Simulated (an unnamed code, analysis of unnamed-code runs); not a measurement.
# Does V_Cd go to the (010) surface of CdP2?

Question: does neutral V_Cd prefer the (010) surface of CdP2 or the inside, and by how much? The same defect is put at one site in each of several layers from the top towards the middle of one slab. Model: a cell of 48 host atoms with 1 Cd taken out.

Program: the unnamed code. Level of theory: plane-wave PAW DFT, PBE; a slab with vacuum, neutral defects. Results are calculated unless marked as measured.

## 1. The starting structure

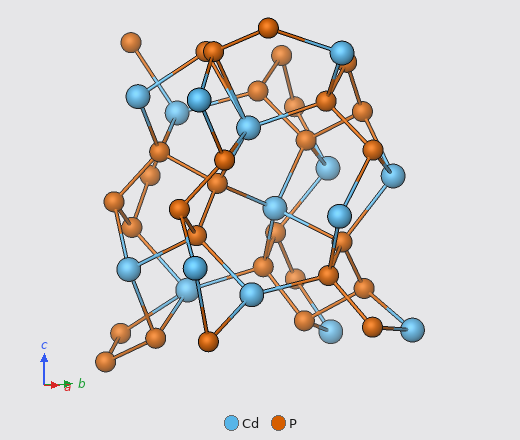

The cell as given, from the side, with the c axis up (cadmium blue, phosphorus orange).

The cell holds 47 atoms: 15 Cd and 32 P. Its edges and angles: a = 10.395 Å, b = 9.941 Å, c = 23.000 Å, α = 90.0°, β = 90.0°, γ = 90.0°. It derives from CdP2 (space group Pna2_1), repeated 2×1×1. Vacuum lies along c. Nearest the centre at fractional (0.677, 0.806, 0.687): P42 at 2.59 Å, P22 at 2.63 Å, P40 at 2.68 Å, P45 at 3.33 Å, Cd30 at 3.39 Å, P43 at 3.55 Å, P44 at 3.60 Å, Cd6 at 4.13 Å.

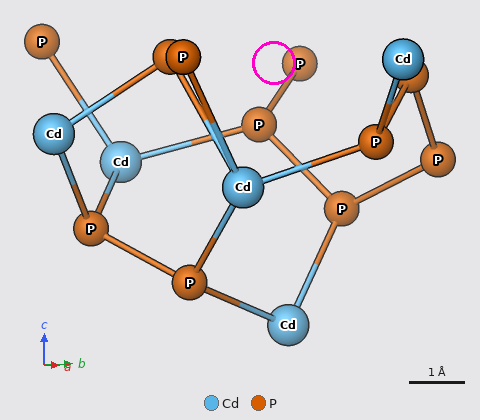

The atoms within 5 Å of the centre. A ring marks the centre wherever it is empty.

As a file:

```xyz
47
Lattice="10.3950 0.0000 0.0000 0.0000 9.9413 0.0000 0.0000 0.0000 23.0000" Properties=species:S:1:pos:R:3
Cd    1.3395    3.4833    9.3563
Cd    4.3472    6.4821    8.3301
Cd    1.4058    8.4208   10.9118
Cd    4.1960    1.5303    6.9287
Cd    1.7228    3.4542   14.6718
Cd    3.7697    6.3732   13.8895
Cd    1.5908    8.4251   16.0613
Cd    4.0236    1.5082   12.0699
P     3.1841    5.0780   10.2841
P     0.1888    4.4444    6.9815
P     3.2648    0.0441   10.0379
P     0.7955    9.8223    7.3708
P     2.1976    1.1913    8.5213
P     4.9101    8.8330    9.0474
P     2.2775    5.0910    6.9114
P     4.7599    3.7678   11.1741
P     1.2214    6.0520   16.8729
P     0.5486    4.8472   12.7084
P     3.4048    0.1874   15.6207
P     0.6690    9.8969   12.9435
P     2.3039    1.1155   13.9480
P     4.8167    8.6912   14.5791
P     2.1298    6.1684   11.8559
P     3.0318    5.1132   16.0972
Cd    6.3611    3.5707    9.1074
Cd    9.6151    6.3641    8.3909
Cd    6.6070    8.4872   10.9611
Cd    9.6329    1.9428    7.1847
Cd    7.0387    3.5871   14.5790
Cd    9.1273    6.4688   13.6268
Cd    9.1902    1.4717   12.0272
P     8.2797    5.0528   10.2218
P     3.8151    3.8954    6.0931
P     8.4393    0.0470    9.9441
P     6.0090    9.7625    7.3722
P     7.4155    1.2573    8.4203
P    10.1033    8.7899    8.9731
P     5.6301    4.8178    6.8925
P     9.8778    3.7607   11.1356
P     7.9842    5.5097   16.0035
P     5.7146    4.9170   12.7645
P     8.6015    0.1342   15.6102
P     5.8395    9.8994   13.0504
P     7.5149    1.1543   13.9994
P     9.9948    8.7559   14.4605
P     7.3101    6.1943   11.8114
P    10.0680    4.8517   16.0905
```

The cell's shortest repeat is 9.9 Å.

## 2. The clean slab

The slab is cut stoichiometric, symmetric and without a dipole, at the in-plane lattice of the database's bulk structure, and all its atoms relax. Miller indices refer to pymatgen's conventional standard cell, whose axes can be ordered otherwise than in the space-group symbol.

The input, slab/input.yaml:

```yaml
crystal:
  lattice:
    - [5.197511, 0.0, 0.0]
    - [0.0, 9.941283, 0.0]
    - [0.0, 0.0, 23.0]
  atoms:
    - { symbol: Cd, position: [0.2477379, 0.3470813, 0.4055754] }
    - { symbol: Cd, position: [0.7477379, 0.6529187, 0.3583209] }
    - { symbol: Cd, position: [0.2477379, 0.8470813, 0.4763727] }
    - { symbol: Cd, position: [0.7477379, 0.1529187, 0.2875236] }
    - { symbol: Cd, position: [0.2477379, 0.3470813, 0.6416791] }
    - { symbol: Cd, position: [0.7477379, 0.6529187, 0.5944246] }
    - { symbol: Cd, position: [0.2477379, 0.8470813, 0.7124764] }
    - { symbol: Cd, position: [0.7477379, 0.1529187, 0.5236273] }
    - { symbol: P, position: [0.5981211, 0.5064707, 0.4467601] }
    - { symbol: P, position: [0.0981211, 0.4935293, 0.3171363] }
    - { symbol: P, position: [0.5981211, 0.0064707, 0.4351881] }
    - { symbol: P, position: [0.0981211, 0.9935293, 0.3287082] }
    - { symbol: P, position: [0.401442, 0.1191727, 0.3679351] }
    - { symbol: P, position: [0.901442, 0.8808273, 0.3959612] }
    - { symbol: P, position: [0.401442, 0.6191727, 0.2779094] }
    - { symbol: P, position: [0.901442, 0.3808273, 0.4859869] }
    - { symbol: P, position: [0.5981211, 0.5064707, 0.6828637] }
    - { symbol: P, position: [0.0981211, 0.4935293, 0.5532399] }
    - { symbol: P, position: [0.5981211, 0.0064707, 0.6712918] }
    - { symbol: P, position: [0.0981211, 0.9935293, 0.5648119] }
    - { symbol: P, position: [0.401442, 0.1191727, 0.6040388] }
    - { symbol: P, position: [0.901442, 0.8808273, 0.6320649] }
    - { symbol: P, position: [0.401442, 0.6191727, 0.5140131] }
    - { symbol: P, position: [0.901442, 0.3808273, 0.7220906] }
basis:
  ecutwfc: 420
  xc_grid: 2
hamiltonian:
  xc: pbe
  pseudopotentials: { kind: paw, paw: { folder: soft_1 } }
kpoints:
  mp_grid: { grid: [2, 1, 1] }
scf:
  occupations: { method: fermi_dirac, width: 0.01 }
  max_iter: 80
relax:
  f_tol: 0.01
  max_steps: 100
  random_displacement: { amplitude: 0.03, seed: 3147 }
output:
  forces: true
  eigenvalues: true
```

Command:

```console
dft run input.yaml --threads 32 --pin off --max-ram 84787MiB --backend cuda --events-out ev --progress --plain --runs-dir out --max-vram 78GiB
```

Numbers of over 12 decimals in the logs are rounded to 6 here.

The program printed:

```text
[... repeated set-up lines and file paths are left out, and long positions are rounded to six places ...]
[...]
Engine: dft, aarch64-unknown-linux-gnu
[...]
Pseudopotential: Cd, paw, valence charge 20, recommended cutoff 420 eV (normal), soft_1/Cd.paw
Pseudopotential: P, paw, valence charge 5, recommended cutoff 420 eV (normal), soft_1/P.paw
Functional definition: PBE
[...]
Crystal: 24 atoms, lattice volume = 1188.408 Å³
Basis set: ecut = 420 eV, 23281 PW (Γ), exchange–correlation on 72×144×320 points (8 copies of the dense FFT grid, shifted against one another)
Bands: 144, of which v1, the nominal top of the filled ones, is band 120 counted from 1 (119 counted from 0)
[...]
k-points: 2
[...]
Functional: x = pbe(κ = 0.804, μ = 0.219515), c = pbe(β = 0.066725)
[...]
preconditioner: auto → Resta (q_TF=auto, 2.090 Å⁻¹)  ε∞=3.3  [insulator: Δε(μ)=0.142 eV  Ē_g=9.360 eV  σ=0.010 eV  W_gap=1.00  n_scr=190 (ndim 8)  ℏωp=14.3 eV  f_vac=0.474  D(μ)=0.19/eV (n_scr^D=0)  ε [...]
[...]
SCF 2 converged in 6 iterations: F = -78124.528318 eV  dr2 = 5.73e-5
[...]
SCF 8 converged in 8 iterations: F = -78125.426944 eV  dr2 = 1.58e-6
[...]
relax step   9: F+E_penalty+E_count = -78125.42956155 eV  Δ(F+E_penalty+E_count) = -2.618e-3 eV  max|allowed force component| = 2.557e-1 eV/Å  Δτ_max = 0.1965 Å  (9 SCF iters, dr2 threshold 8.16e-7 eV [...]
[...]
relax step  12: F+E_penalty+E_count = -78125.46001061 eV  Δ(F+E_penalty+E_count) = -4.803e-3 eV  max|allowed force component| = 5.013e-2 eV/Å  Δτ_max = 0.0535 Å  (9 SCF iters, accepted)
[...]
relax step  21: F+E_penalty+E_count = -78125.46469247 eV  Δ(F+E_penalty+E_count) = -1.313e-4 eV  max|allowed force component| = 6.199e-3 eV/Å  Δτ_max = 0.0092 Å  (7 SCF iters, accepted)
[...]
--- Relaxed structure (21 steps of the walk, 17 accepted, 0 SCFs on fresh bases) ---
[...]
```

The job ended after 9.7 s (1 × NVIDIA GB200 with 32 threads of Arm Neoverse V2, shared host; peak memory 1.1 GiB; 38 s of CPU time).

The steps of the relaxation:

| step | energy less that of the first step (eV) | largest force component (eV/Å) |
| --- | --- | --- |
| 1 | 0.0000 | 1.9002 |
| 2 | -1.1486 | 0.8414 |
| 3 | -1.4699 | 0.4499 |
| 4 | -1.6898 | 0.2008 |
| 5 | -1.8766 | 0.1741 |
| 6 | -1.9263 | 0.4795 |
| 7 | -1.9925 | 0.1556 |
| 8 | -2.0472 | 0.0880 |
| 9 | -2.0498 | 0.2557 |
| 10 | -2.0755 | 0.0732 |
| 11 | -2.0716 | 0.0997 |
| 12 | -2.0803 | 0.0501 |
| 13 | -2.0794 | 0.0780 |
| 14 | -2.0832 | 0.0161 |
| 15 | -2.0841 | 0.0168 |
| 16 | -2.0846 | 0.0205 |
| 17 | -2.0848 | 0.0145 |
| 18 | -2.0848 | 0.0129 |
| 19 | -2.0848 | 0.0146 |
| 20 | -2.0848 | 0.0132 |
| 21 | -2.0849 | 0.0062 |

Relaxation steps 11, 13, 18, 20 were tried and not accepted.

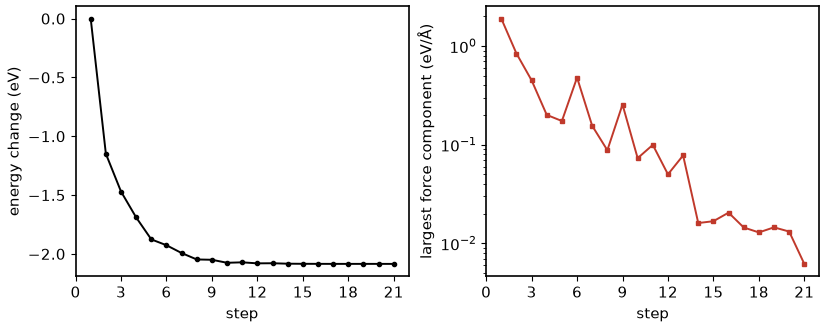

Energy and largest force along the relaxation.

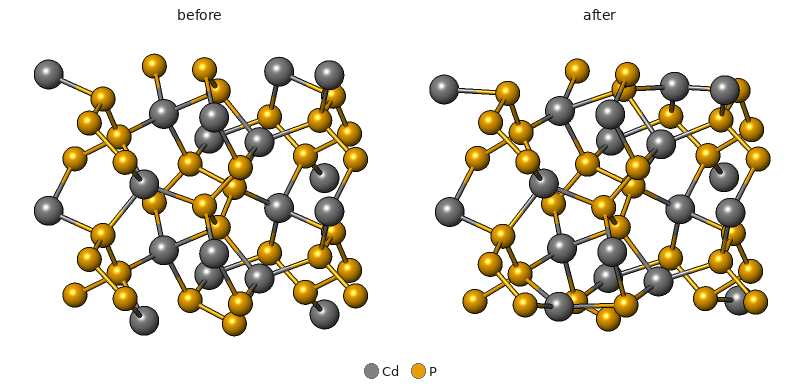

The structure before and after the relaxation, drawn at the same scale.

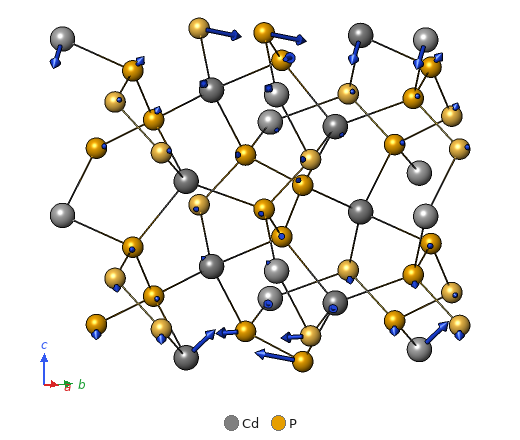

Displacements in the relaxation from the typed sites, exaggerated, the mean shift taken out; the longest in the cell stands for 1.09 Å. Some periodic images of atoms are drawn too.

The atoms that moved most (Å, from the sites as typed, ahead of the random displacement, the mean shift of all atoms taken out):

| atom | dx | dy | dz | length |
| --- | --- | --- | --- | --- |
| P15 | -0.158 | -1.056 | 0.203 | 1.087 |
| P24 | -0.158 | 1.054 | -0.202 | 1.085 |
| Cd4 | 0.523 | 0.415 | 0.574 | 0.880 |
| Cd7 | 0.522 | -0.415 | -0.574 | 0.880 |
| P10 | -0.464 | -0.432 | -0.049 | 0.636 |
| P17 | -0.463 | 0.432 | 0.050 | 0.635 |
| P12 | 0.236 | -0.100 | -0.238 | 0.350 |
| P19 | 0.236 | 0.099 | 0.238 | 0.350 |

Final coordinates:

```
Cd P
1.0
     5.19751    0.00000    0.00000
     0.00000    9.94128    0.00000
     0.00000    0.00000   23.00000
Cd P
8 16
Cartesian
  1.2685 3.3762 9.4016
  3.6196 6.5581 8.1142
  1.3161 8.4564 10.9091
  4.4106 1.9378 7.1807
  1.0243 3.3910 14.8725
  3.8667 6.5704 13.5859
  1.8111 8.0091 15.8070
  3.9150 1.4909 12.0781
  2.9689 5.0934 10.2704
  0.0468 4.4776 7.2392
  3.2286 0.0081 9.9769
  0.7474 9.7798 7.3160
  2.2000 1.1819 8.4290
  4.8319 8.7349 8.9158
  1.9298 5.1021 6.5892
  4.5721 3.7983 11.1136
  2.6468 5.4695 15.7496
  0.3702 4.8540 12.7166
  3.3461 0.1664 15.6713
  0.6300 9.9393 13.0105
  2.2336 1.2122 14.0716
  4.7988 8.7648 14.5579
  1.9733 6.1490 11.8735
  4.5288 4.8430 16.4002
```

With the common shift taken out, atoms move by up to 1.09 Å from the bulk-cut sites, and by up to 0.57 Å along the normal.

On a dense mesh the slab's energy differs by 13 meV an atom, so the sampling is kept; the layers are compared at one sampling, where most of this error should cancel, which was not tested.

## 3. Does the supercell reconstruct?

The clean supercell is relaxed from displaced atoms, since a reconstruction that only the larger cell allows would otherwise be counted to the defect.

The input, pristine.relax/input.yaml:

```yaml
crystal:
  lattice:
    - [10.395022, 0.0, 0.0]
    - [0.0, 9.941283, 0.0]
    - [0.0, 0.0, 23.0]
  atoms:
    - { symbol: Cd, position: [0.12202483, 0.33961797, 0.4087668] }
    - { symbol: Cd, position: [0.34820983, 0.6596848, 0.35279228] }
    - { symbol: Cd, position: [0.12661119, 0.85063457, 0.47430845] }
    - { symbol: Cd, position: [0.42429818, 0.19492337, 0.31220318] }
[... 38 atom lines left out ...]
    - { symbol: P, position: [0.82189818, 0.01674288, 0.68135989] }
    - { symbol: P, position: [0.5606085, 0.99979754, 0.56567399] }
    - { symbol: P, position: [0.71487467, 0.12193116, 0.61180975] }
    - { symbol: P, position: [0.96164255, 0.88165999, 0.63295123] }
    - { symbol: P, position: [0.68982969, 0.61853207, 0.5162371] }
    - { symbol: P, position: [0.93567187, 0.48716318, 0.71305267] }
basis:
  ecutwfc: 420
  xc_grid: 2
hamiltonian:
  xc: pbe
  pseudopotentials: { kind: paw, paw: { folder: soft_1 } }
kpoints:
  mp_grid: { grid: [1, 1, 1] }
scf:
  occupations: { method: fermi_dirac, width: 0.01 }
  max_iter: 100
output:
  forces: true
relax:
  f_tol: 0.015
  max_steps: 80
  random_displacement: { amplitude: 0.05, seed: 3156 }
```

The program printed:

```text
[...]
Crystal: 48 atoms, lattice volume = 2376.817 Å³
Basis set: ecut = 420 eV, 46507 PW (Γ), exchange–correlation on 144×144×320 points (8 copies of the dense FFT grid, shifted against one another)
Bands: 288, of which v1, the nominal top of the filled ones, is band 240 counted from 1 (239 counted from 0)
[...]
k-points: 1
[...]
SCF 2 converged in 8 iterations: F = -156250.814239 eV  dr2 = 9.48e-6
[...]
relax step   5: F+E_penalty+E_count = -156250.92516892 eV  Δ(F+E_penalty+E_count) = -3.850e-2 eV  max|allowed force component| = 2.987e-2 eV/Å  Δτ_max = 0.0756 Å  (11 SCF iters, accepted)
[...]
relax step  10: F+E_penalty+E_count = -156251.13129596 eV  Δ(F+E_penalty+E_count) = -1.036e-1 eV  max|allowed force component| = 5.570e-1 eV/Å  Δτ_max = 0.1947 Å  (7 SCF iters, dr2 threshold 1.00e-4 e [...]
[...]
relax step  30: F+E_penalty+E_count = -156254.13265696 eV  Δ(F+E_penalty+E_count) = +5.916e-3 eV  max|allowed force component| = 7.525e-2 eV/Å  Δτ_max = 0.0353 Å  (8 SCF iters, rejected (line search))
[...]
--- Relaxed structure (31 steps of the walk, 28 accepted, 0 SCFs on fresh bases) ---
[...]
```

The job ended after 17 s (1 × NVIDIA GB200 with 32 threads; peak memory 1.4 GiB; 71 s of CPU time).

Atoms end at most 1.92 Å from the small cell's positions: the larger cell lets the slab distort, and the defects are built on the new structure.

[end of part 1 of 2]

[Logs are printed without paths, hosts, clocks, repeated set-up lines and the standing remarks that a program may print on its own settings, such as how far it seeks lower states.]

[Hosts, paths, dates, database ids (printed as entryN), source tags and the programs' standing remarks are cut or masked in the printed files.]

[Maps of the electrostatic potential energy from the unnamed code leave out the sawtooth potential of an applied field or a dipole correction, so their vacuum need not be flat.]
